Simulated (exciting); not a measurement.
Consider ZnSnO3, space group R3c.

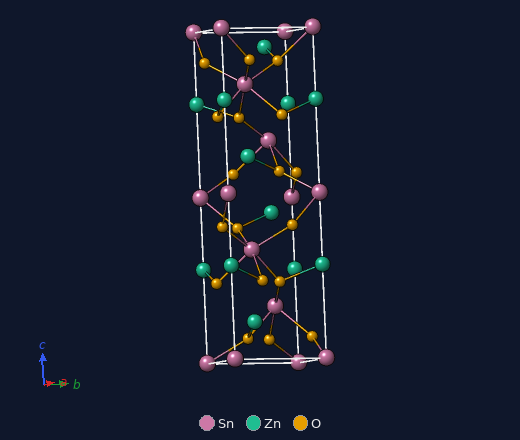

The structure (tin pink, zinc teal, oxygen orange). Bonds to atoms that aren't drawn are left out. Some periodic images of atoms are drawn too.

```xyz
10
Lattice="2.6754 1.5447 4.7415 -2.6754 1.5447 4.7415 0.0000 -3.0893 4.7415" Properties=species:S:1:pos:R:3 pbc="T T T"
Sn    0.0000    0.0000    7.1385
Sn    0.0000    0.0000    0.0262
Zn    0.0000    0.0000   11.1530
Zn    0.0000    0.0000    4.0408
O     0.7643   -1.4300    5.7499
O     0.8562    1.3769    5.7499
O    -1.6205    0.0531    5.7499
O    -1.0549   -1.4916    8.1207
O    -0.7643    1.6594    8.1207
O     1.8192   -0.1678    8.1207
```

Absorber: atom 1, with 3 O at 2.07 Å and 3 O at 2.13 Å (distorted octahedral, site symmetry 3). Method: exciting, all-electron LAPW+lo, LDA, exchange and screened direct term (singlet BSE), 3×3×3 shifted k points, 40 conduction bands, |G+q| up to 3 bohr⁻¹ (2 in the exchange term), full RPA screening with nempty = 72, Lorentzian half width 1.38 eV.

Predict the Sn L₃ near-edge structure at this level.

Bound core exciton? Undecided on this mesh: the first bright state (over 5 % of the brightest) lies at -0.10 eV from the Kohn–Sham onset and at -0.76 eV from the lowest bare transition of its own mesh. Maxima (height): 0.4 eV (0.25), 11.8 eV (1.00) and 17.8 eV (0.94).

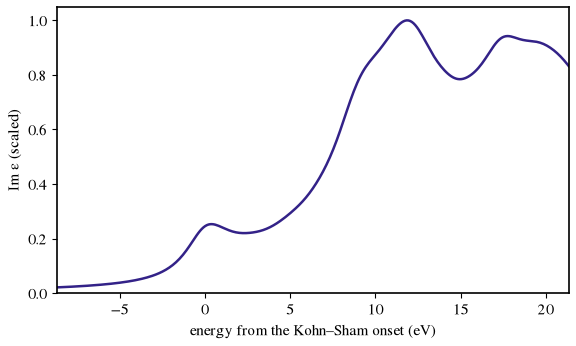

Energy from the Kohn–Sham onset, core level to the lowest empty state found on the meshes used; Im ε in relative units.

With 27 k points the binding energies are rough, and fine structure above the first lines is partly noise of the mesh. Exchange and the short-range direct term aren't converged in the kernel cutoff. The zero comes from the unshifted 3×3×3 ground-state mesh; it is exact only where the band minimum lies on that mesh. The conduction states carry no spin here, so the exchange coupling to the spinor core hole is only partly held. This core level is treated alone, with no coupling to its spin–orbit partner. The Kohn–Sham onset, 3850 eV, is no photon energy (tabulated edge of the element: 3929 eV): the scale needs a rigid shift. No quasiparticle correction widens the gap or stretches the bands. Vibrations and energy-dependent lifetimes are left out. The structure is a Materials Project entry, computed there, and may be a hypothetical form.

Wall times in the study that this comes from, which may hold more runs than are used here (exciting, LDA, LAPW, ZnSnO3, 10 atoms, k-mesh 3×3×3), all on 2 MPI ranks of Intel Xeon at 2.70GHz, shared host:

| run | empty bands | runs | wall time |
| --- | --- | --- | --- |
| SCF | – | 2 | 3.9 to 4.8 min each |
| core-level BSE | 40 | 1 | 59 min |

Each time is that of one step. Some steps read the files of earlier runs, which need not all be listed here.

[Banner, clock and machine lines of the logs are left out without a mark of their own.]

[Logs are printed without paths, hosts, clocks, repeated set-up lines and the standing remarks that a program may print on its own settings, such as how far it seeks lower states.]

[Hosts, paths, dates, database ids (printed as entryN), source tags and the programs' standing remarks are cut or masked in the printed files.]
